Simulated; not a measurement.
**Si: a line through a two-coordinate scan**

One line of a two-coordinate grid on Si (Fd-3m, No. 227; 2 atoms in the cell): amplitude of mode 4 (503 cm⁻¹) is varied, at amplitude of mode 5 (503 cm⁻¹) = 0.000 Å.

Method: DFT PBE, scalar-relativistic, plane waves, PAW.

4 further runs of the same task are left out: 4 set aside as unsound or not needed.

### 1 The starting structure

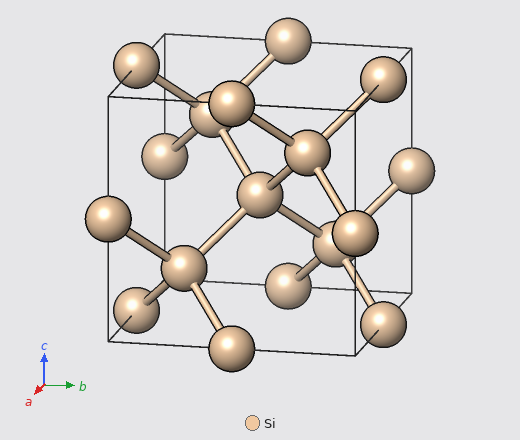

Start, viewed slightly off an axis; silicon light orange. The cell drawn here is the conventional one.

Coordinates:

```
CELL_PARAMETERS angstrom
0.00000 2.73488 2.73488
2.73488 0.00000 2.73488
2.73488 2.73488 0.00000
ATOMIC_POSITIONS crystal
Si 0.50000 0.50000 0.50000
Si 0.75000 0.75000 0.75000
```

It is the result of an earlier relaxation at this level (volume 20.46 Å³/atom; gap on the mesh: 0.62 eV).

### 2 The scan

The energy is mapped over two normal modes frozen in (zone-centre modes of the cell shown).

- amplitude of mode 4 (503 cm⁻¹), largest displacement: 11 values from −0.060 to 0.060 Å
- amplitude of mode 5 (503 cm⁻¹), largest displacement: 11 values from −0.060 to 0.060 Å

Nothing else is relaxed (the cell and all other modes fixed). Energies count from the relaxed high-symmetry cell. Points are written as (first, second).

The modes come from a phonon run on the reference cell, made beforehand.

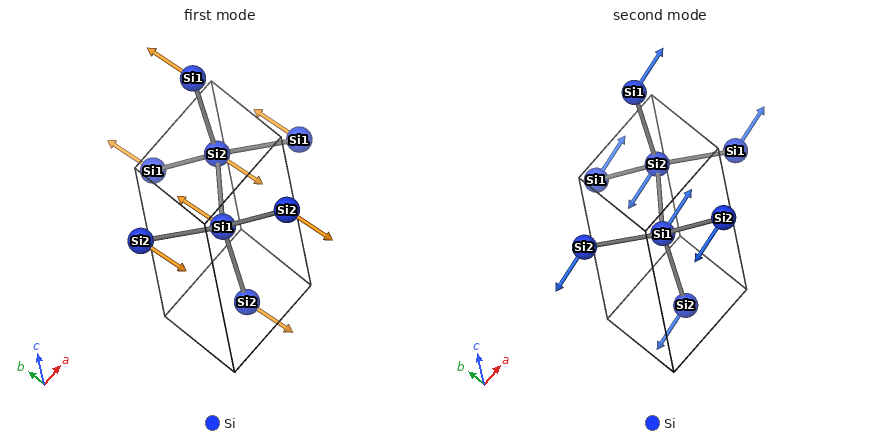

The reference structure; its two panels give the patterns of the first and the second mode as arrows.

The patterns, per unit of each coordinate (Å):

```
atom      x1     y1     z1     x2      y2     z2
 Si1   1.000  0.000  0.000  0.000   1.000  0.000
 Si2  -1.000  0.000  0.000  0.000  -1.000  0.000
```

### 3 Grid point (−0.060 Å, 0.000 Å)

input.yaml reads:

```yaml
crystal:
  lattice:
    - [0.0, 2.7348812168, 2.7348812168]
    - [2.7348812168, 0.0, 2.7348812168]
    - [2.7348812168, 2.7348812168, 0.0]
  atoms:
    - { symbol: Si, position: [0.5109693978, 0.4890306022, 0.4890306022] }
    - { symbol: Si, position: [0.7390306022, 0.7609693978, 0.7609693978] }
basis:
  ecutwfc: 420
kpoints:
  mp_grid: { grid: [8, 8, 8] }
hamiltonian:
  xc: pbe
  pseudopotentials: { kind: paw }
scf:
  occupations: { method: gaussian, width: 0.05 }
output:
  forces: true
  stress: true
  eigenvalues: true
```

Command:

```sh
> dft run input.yaml --threads 1 --pin off --max-ram 2048MiB --backend cpu --events-out ev --progress --plain --runs-dir out
```

Standard output, shortened:

```text
Warning: RAYON_NUM_THREADS=1 ignored (pool sized by the plan → 1); use --threads N
[...]
Pseudopotentials: kind: paw
Pseudopotential: Si, paw, valence charge 4, recommended cutoff 420 eV (normal), Si.paw
Functional definition: PBE
[...]
Crystal: 2 atoms, lattice volume = 40.911 Å³
Basis set: ecut = 420 eV, 821 PW (Γ), exchange–correlation on 54×54×54 points (8 copies of the dense FFT grid, shifted against one another)
Bands: 8, of which v1, the nominal top of the filled ones, is band 4 counted from 1 (3 counted from 0)
Symmetry: 8 space group operations
Space group: Imma (ITA 74), of the structure as read, at distance tolerance 3.4e-5 Å
k-points: 95 of 512
[...]
SCF iter   1: F=—  HF=-1271.523077 eV  |F-HF|=—  |Δ(HF+E_count)|=         —  Δρ=1.25e-3  dr2=4.27e-4  ethr=1.77e-3  ⟨swp⟩=6.1  Hψ=6796  notcnv=0
[...]
SCF iter   6: F=-1271.523493 eV  HF=-1271.523493 eV  |F-HF|=1.36e-12  |Δ(HF+E_count)|=   1.30e-9  Δρ=1.73e-7  dr2=1.02e-11  ethr=4.93e-12  ⟨swp⟩=1.1  Hψ=2351  notcnv=0
[...]
SCF converged after 6 iterations
Free energy (F): -1271.523493 eV
[...]
E sigma→0 (E₀):  -1271.523462 eV
Entropy (-TS):   -0.000062 eV (-0.031 meV/atom)
Fermi energy:    6.499745 eV
[...]
--- Forces (eV/Å), atoms counted from 1 ---
  atom   1  Si     1.52048444    -0.00000000     0.00000000
  atom   2  Si    -1.52048444     0.00000000     0.00000000
[...]
--- Stress (GPa, compression-positive) ---
       -0.136911       0.000000      -0.000000
        0.000000       0.784818      -4.372694
       -0.000000      -4.372694       0.784818
  P = ⅓ Tr σ = 0.4776 GPa (4.776 kbar)
--- Band table (eV; the first three rows and the last of 95) ---
  k-point 0: bands = ["-5.8261", "5.4358", "6.0396", "6.5769", "8.2135", "8.5014", "8.8894", "9.1055"]
[...]
```

It took 3.6 s on 1 thread of Arm Neoverse N1, shared host; peak memory 0.3 GiB.

On the map this point reads 93 meV.

### 4 The run at (−0.048 Å, 0.000 Å)

input.yaml: that of step 3 with these lines changed.

```diff
@@ -6,4 +6,4 @@
   atoms:
-    - { symbol: Si, position: [0.5109693978, 0.4890306022, 0.4890306022] }
-    - { symbol: Si, position: [0.7390306022, 0.7609693978, 0.7609693978] }
+    - { symbol: Si, position: [0.5087755182, 0.4912244818, 0.4912244818] }
+    - { symbol: Si, position: [0.7412244818, 0.7587755182, 0.7587755182] }
 basis:
```

Command:

```sh
> dft run input.yaml --threads 1 --pin off --max-ram 2048MiB --backend cpu --events-out ev --progress --plain --runs-dir out
```

Standard output, shortened:

```text
Warning: RAYON_NUM_THREADS=1 ignored (pool sized by the plan → 1); use --threads N
[...]
[... 3 set-up lines as earlier in the session ...]
[...]
Crystal: 2 atoms, lattice volume = 40.911 Å³
Basis set: ecut = 420 eV, 821 PW (Γ), exchange–correlation on 54×54×54 points (8 copies of the dense FFT grid, shifted against one another)
Bands: 8, of which v1, the nominal top of the filled ones, is band 4 counted from 1 (3 counted from 0)
[... 2 set-up lines as earlier in the session ...]
k-points: 95 of 512
[...]
SCF iter   1: F=—  HF=-1271.556158 eV  |F-HF|=—  |Δ(HF+E_count)|=         —  Δρ=1.24e-3  dr2=4.28e-4  ethr=1.77e-3  ⟨swp⟩=6.1  Hψ=6731  notcnv=0
[...]
SCF iter   6: F=-1271.556559 eV  HF=-1271.556559 eV  |F-HF|=1.59e-12  |Δ(HF+E_count)|=   1.74e-9  Δρ=2.06e-7  dr2=1.44e-11  ethr=6.62e-12  ⟨swp⟩=1.0  Hψ=2320  notcnv=0
[...]
SCF converged after 6 iterations
Free energy (F): -1271.556559 eV
[...]
E sigma→0 (E₀):  -1271.556516 eV
Entropy (-TS):   -0.000086 eV (-0.043 meV/atom)
Fermi energy:    6.491783 eV
[...]
--- Forces (eV/Å), atoms counted from 1 ---
  atom   1  Si     1.23766210    -0.00000000    -0.00000000
  atom   2  Si    -1.23766210     0.00000000    -0.00000000
[...]
--- Stress (GPa, compression-positive) ---
       -0.052502       0.000000      -0.000000
        0.000000       0.515608      -3.433947
       -0.000000      -3.433947       0.515608
  P = ⅓ Tr σ = 0.3262 GPa (3.262 kbar)
--- Band table (eV; the first three rows and the last of 95) ---
  k-point 0: bands = ["-5.8191", "5.5487", "6.0288", "6.4661", "8.2831", "8.5216", "8.8257", "9.1138"]
[...]
```

It took 3.5 s on 1 thread of Arm Neoverse N1, shared host; peak memory 0.3 GiB.

Energy on the map's scale: 60 meV.

### 5 Point (−0.036 Å, 0.000 Å)

input.yaml: that of step 4 with these lines changed.

```diff
@@ -6,4 +6,4 @@
   atoms:
-    - { symbol: Si, position: [0.5087755182, 0.4912244818, 0.4912244818] }
-    - { symbol: Si, position: [0.7412244818, 0.7587755182, 0.7587755182] }
+    - { symbol: Si, position: [0.5065816387, 0.4934183613, 0.4934183613] }
+    - { symbol: Si, position: [0.7434183613, 0.7565816387, 0.7565816387] }
 basis:
@@ -21 +21,5 @@
   eigenvalues: true
+  write_density: true
+  write_potential: true
+  elf: true
+  volumetric_format: npy
```

Command:

```sh
> dft run input.yaml --threads 1 --pin off --max-ram 2048MiB --backend cpu --events-out ev --progress --plain --runs-dir out
```

Standard output, shortened:

```text
Warning: RAYON_NUM_THREADS=1 ignored (pool sized by the plan → 1); use --threads N
[...]
[... 3 set-up lines as earlier in the session ...]
[...]
Crystal: 2 atoms, lattice volume = 40.911 Å³
Basis set: ecut = 420 eV, 821 PW (Γ), exchange–correlation on 54×54×54 points (8 copies of the dense FFT grid, shifted against one another)
Bands: 8, of which v1, the nominal top of the filled ones, is band 4 counted from 1 (3 counted from 0)
[... 2 set-up lines as earlier in the session ...]
k-points: 95 of 512
[...]
SCF iter   1: F=—  HF=-1271.582296 eV  |F-HF|=—  |Δ(HF+E_count)|=         —  Δρ=1.24e-3  dr2=4.14e-4  ethr=1.77e-3  ⟨swp⟩=6.1  Hψ=6707  notcnv=0
[...]
SCF iter   6: F=-1271.582699 eV  HF=-1271.582699 eV  |F-HF|=1.82e-12  |Δ(HF+E_count)|=   1.21e-9  Δρ=1.94e-7  dr2=1.27e-11  ethr=5.96e-12  ⟨swp⟩=4.2  Hψ=3483  notcnv=0
[...]
SCF converged after 6 iterations
Free energy (F): -1271.582699 eV
[...]
E sigma→0 (E₀):  -1271.582698 eV
Entropy (-TS):   -0.000001 eV (-0.000 meV/atom)
Fermi energy:    6.465272 eV
[...]
--- Forces (eV/Å), atoms counted from 1 ---
  atom   1  Si     0.93655799    -0.00000000    -0.00000000
  atom   2  Si    -0.93655799     0.00000000    -0.00000000
[...]
--- Stress (GPa, compression-positive) ---
       -0.008885       0.000000      -0.000000
       -0.000000       0.303485      -2.553427
       -0.000000      -2.553427       0.303485
  P = ⅓ Tr σ = 0.1994 GPa (1.994 kbar)
--- Band table (eV; the first three rows and the last of 95) ---
  k-point 0: bands = ["-5.8141", "5.6626", "6.0195", "6.3524", "8.3524", "8.5376", "8.7602", "9.1193"]
[...]
```

Wall time 4.8 s (1 thread of Arm Neoverse N1, shared host); peak memory 0.3 GiB.

Axes a, b and c in the maps are those of this run's conventional cell (a, b, c = 3.868, 3.868, 5.470 Å).

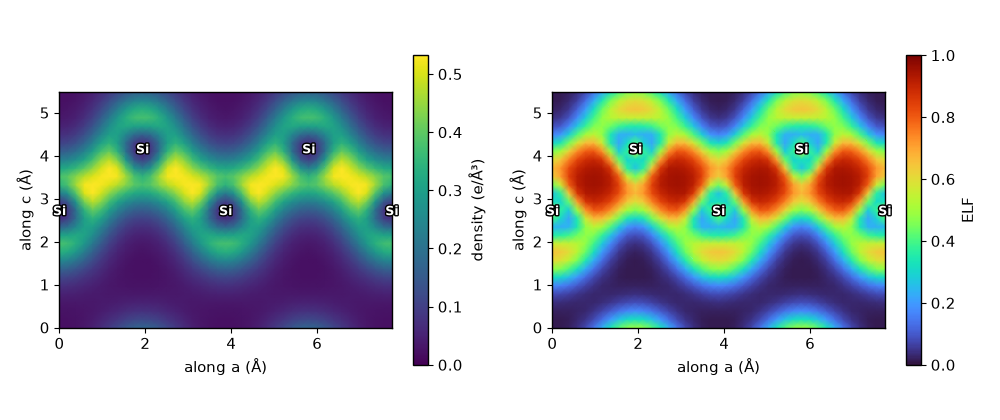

Density (left) and ELF (right) in a lattice plane of the grid's cell (edges 3.87 and 5.47 Å, at 0.000 of the third edge), which holds Si. Only atoms in the plane are labelled. Both are smooth fields of the valence electrons: close to the nuclei they are not physical.

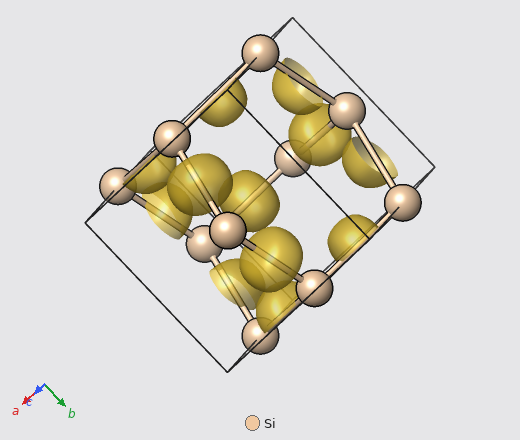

Surface of ELF = 0.85, drawn in one cell.

The highest ELF values outside the cores: 0.95 on the Si–Si line, 1.1 Å from Si.

On the map this point reads 34 meV.

### 6 Point (−0.024 Å, 0.000 Å)

input.yaml reads:

```yaml
crystal:
  lattice:
    - [0.0, 2.7348812168, 2.7348812168]
    - [2.7348812168, 0.0, 2.7348812168]
    - [2.7348812168, 2.7348812168, 0.0]
  atoms:
    - { symbol: Si, position: [0.5043877591, 0.4956122409, 0.4956122409] }
    - { symbol: Si, position: [0.7456122409, 0.7543877591, 0.7543877591] }
basis:
  ecutwfc: 420
kpoints:
  mp_grid: { grid: [8, 8, 8] }
hamiltonian:
  xc: pbe
  pseudopotentials: { kind: paw }
scf:
  occupations: { method: gaussian, width: 0.05 }
output:
  forces: true
  stress: true
  eigenvalues: true
```

Command:

```sh
> dft run input.yaml --threads 1 --pin off --max-ram 2048MiB --backend cpu --events-out ev --progress --plain --runs-dir out
```

Standard output, shortened:

```text
Warning: RAYON_NUM_THREADS=1 ignored (pool sized by the plan → 1); use --threads N
[...]
[... 3 set-up lines as earlier in the session ...]
[...]
Crystal: 2 atoms, lattice volume = 40.911 Å³
Basis set: ecut = 420 eV, 821 PW (Γ), exchange–correlation on 54×54×54 points (8 copies of the dense FFT grid, shifted against one another)
Bands: 8, of which v1, the nominal top of the filled ones, is band 4 counted from 1 (3 counted from 0)
[... 2 set-up lines as earlier in the session ...]
k-points: 95 of 512
[...]
SCF iter   1: F=—  HF=-1271.601043 eV  |F-HF|=—  |Δ(HF+E_count)|=         —  Δρ=1.24e-3  dr2=4.03e-4  ethr=1.77e-3  ⟨swp⟩=6.0  Hψ=6706  notcnv=0
[...]
SCF iter   6: F=-1271.601454 eV  HF=-1271.601454 eV  |F-HF|=4.55e-13  |Δ(HF+E_count)|=  6.58e-10  Δρ=1.31e-7  dr2=6.23e-12  ethr=3.89e-12  ⟨swp⟩=1.0  Hψ=2319  notcnv=0
[...]
SCF converged after 6 iterations
Free energy (F): -1271.601454 eV
[...]
E sigma→0 (E₀):  -1271.601454 eV
Fermi energy:    6.434112 eV
[...]
--- Forces (eV/Å), atoms counted from 1 ---
  atom   1  Si     0.62598154    -0.00000000    -0.00000000
  atom   2  Si    -0.62598154     0.00000000     0.00000000
[...]
--- Stress (GPa, compression-positive) ---
        0.011404      -0.000000      -0.000000
        0.000000       0.150422      -1.700632
       -0.000000      -1.700632       0.150422
  P = ⅓ Tr σ = 0.1041 GPa (1.041 kbar)
--- Band table (eV; the first three rows and the last of 95) ---
  k-point 0: bands = ["-5.8107", "5.7772", "6.0126", "6.2373", "8.4214", "8.5491", "8.6935", "9.1228"]
[...]
```

Wall time 3.6 s (1 thread of Arm Neoverse N1, shared host); peak memory 0.3 GiB.

Energy on the map's scale: 15 meV.

### 7 Grid point (−0.012 Å, 0.000 Å)

input.yaml: that of step 6 with these lines changed.

```diff
@@ -6,4 +6,4 @@
   atoms:
-    - { symbol: Si, position: [0.5043877591, 0.4956122409, 0.4956122409] }
-    - { symbol: Si, position: [0.7456122409, 0.7543877591, 0.7543877591] }
+    - { symbol: Si, position: [0.5021938796, 0.4978061204, 0.4978061204] }
+    - { symbol: Si, position: [0.7478061204, 0.7521938796, 0.7521938796] }
 basis:
```

Command:

```sh
> dft run input.yaml --threads 1 --pin off --max-ram 2048MiB --backend cpu --events-out ev --progress --plain --runs-dir out
```

Standard output, shortened:

```text
Warning: RAYON_NUM_THREADS=1 ignored (pool sized by the plan → 1); use --threads N
[...]
[... 3 set-up lines as earlier in the session ...]
[...]
Crystal: 2 atoms, lattice volume = 40.911 Å³
Basis set: ecut = 420 eV, 821 PW (Γ), exchange–correlation on 54×54×54 points (8 copies of the dense FFT grid, shifted against one another)
Bands: 8, of which v1, the nominal top of the filled ones, is band 4 counted from 1 (3 counted from 0)
[... 2 set-up lines as earlier in the session ...]
k-points: 95 of 512
[...]
SCF iter   1: F=—  HF=-1271.612327 eV  |F-HF|=—  |Δ(HF+E_count)|=         —  Δρ=1.24e-3  dr2=3.99e-4  ethr=1.77e-3  ⟨swp⟩=6.0  Hψ=6737  notcnv=0
[...]
SCF iter   6: F=-1271.612730 eV  HF=-1271.612730 eV  |F-HF|=2.27e-12  |Δ(HF+E_count)|=  5.42e-10  Δρ=7.19e-8  dr2=2.92e-12  ethr=3.81e-12  ⟨swp⟩=1.1  Hψ=2319  notcnv=0
[...]
SCF converged after 6 iterations
Free energy (F): -1271.612730 eV
[...]
E sigma→0 (E₀):  -1271.612730 eV
Fermi energy:    6.383403 eV
[...]
--- Forces (eV/Å), atoms counted from 1 ---
  atom   1  Si     0.31346980    -0.00000000    -0.00000000
  atom   2  Si    -0.31346980     0.00000000     0.00000000
[...]
--- Stress (GPa, compression-positive) ---
        0.023619       0.000000      -0.000000
        0.000000       0.058405      -0.849834
       -0.000000      -0.849834       0.058405
  P = ⅓ Tr σ = 0.0468 GPa (0.468 kbar)
--- Band table (eV; the first three rows and the last of 95) ---
  k-point 0: bands = ["-5.8087", "5.8920", "6.0084", "6.1222", "8.4901", "8.5561", "8.6262", "9.1249"]
[...]
```

It took 3.7 s on 1 thread of Arm Neoverse N1, shared host; peak memory 0.3 GiB.

That is 3.8 meV from the zero.

### 8 What came out

```
amplitude of mode 4 (503 cm⁻¹), largest displacement (Å)  step  energy (meV)  slope (meV per Å)  pressure (GPa)  band gap on the k-mesh (eV)  largest force on an atom (eV/Å)
                                                  −0.060     3            93              −3041            0.48                         0.00                             1.52
                                                  −0.048     4            60              −2475            0.33                         0.05                             1.24
                                                  −0.036     5            34              −1873            0.20                         0.23                             0.94
                                                  −0.024     6            15              −1252            0.10                         0.40                             0.63
                                                  −0.012     7           3.8               −627            0.05                         0.53                             0.31
                                                   0.000     –             0                  0            0.03                         0.65                             0.00
                                                   0.012     –           3.8                627            0.05                         0.53                             0.31
                                                   0.024     –            15               1252            0.10                         0.40                             0.63
                                                   0.036     –            34               1873            0.20                         0.23                             0.94
                                                   0.048     –            60               2475            0.33                         0.05                             1.24
                                                   0.060     –            93               3041            0.48                         0.00                             1.52
```

Energies count from the relaxed high-symmetry cell. Rows without a step come from runs not printed here or follow by symmetry. Slopes come from the forces (and the stress, where the cell changes), not from differences of energies.

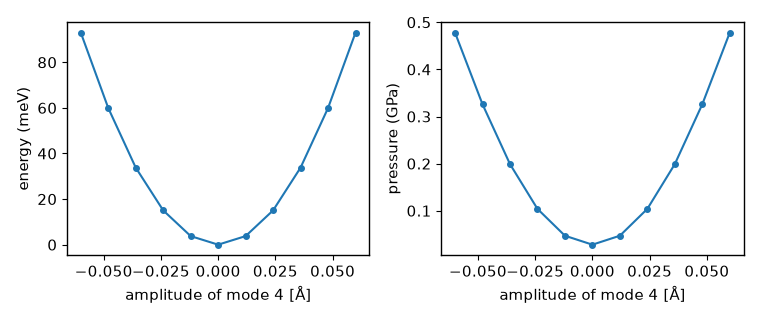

Energy and pressure along the line.

In words: The lowest point of the line is at 0.000 Å, 0 meV from the zero. A fit to energies and slopes at the lowest point and its two neighbours puts the minimum at 0.0000 Å, with a curvature of about 52000 meV per Å². The highest point computed, at −0.060 Å, lies 93 meV above the lowest. The gap on the mesh reads zero on part of the line; semilocal functionals close small gaps early. This is one cut through a surface in two coordinates; it holds the lowest point sampled, which need not be a minimum. A rigid map gives upper bounds: relaxing the other coordinates can only lower a point. The gap on the mesh closes on part of the grid.
